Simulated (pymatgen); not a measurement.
# X-ray and neutron powder patterns of InHO₂

InHO₂ (space group Pnnm, No. 58); a = 4.524 Å, b = 5.281 Å and c = 3.289 Å (computed by DFT). Both patterns were computed from this one structure by kinematic theory, for Mo Kα₁ radiation (0.7093 Å) and neutrons of 1.622 Å (nuclear scattering alone). The axis d doesn’t depend on the wavelength, so lines of the same planes stand at the same place.

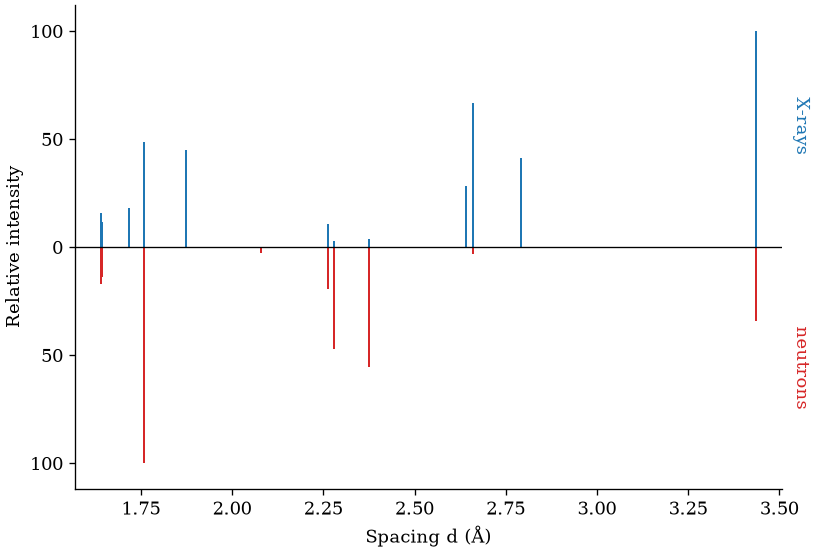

In the range that both cover, (110) (d = 3.436 Å) is the strongest line with X-rays and (211) (d = 1.757 Å) with neutrons. (111) goes from 4 % with X-rays to 56 % with neutrons. (110) goes from 100 % with X-rays to 34 % with neutrons. X-rays scatter from electrons, so In with 49 of them outweighs H with 1, and the atoms' scattering falls off towards small d. Neutrons scatter from nuclei, without such a fall-off, and with scattering lengths that have nothing to do with the number of electrons: 4.1 fm for In, 5.8 fm for O and −3.7 fm for H. The negative sign of H means a phase opposite to that of the other nuclei. The X-ray pattern was computed with the atoms at rest, the neutron pattern with B factors of 0.6 to 1.2 Å². Both patterns are scaled to their strongest line in the range shown; lines under about 1 % are missing. The structure is taken as given: this run doesn't tell whether it is the form that the compound takes at room conditions.

Wall times of the underlying runs (pymatgen, InHO2), all on 1 thread of Arm Neoverse N1, shared host:

| run | wall time |
| --- | --- |
| X-ray powder pattern | 2.8 s |
| neutron powder pattern | 2.5 s |
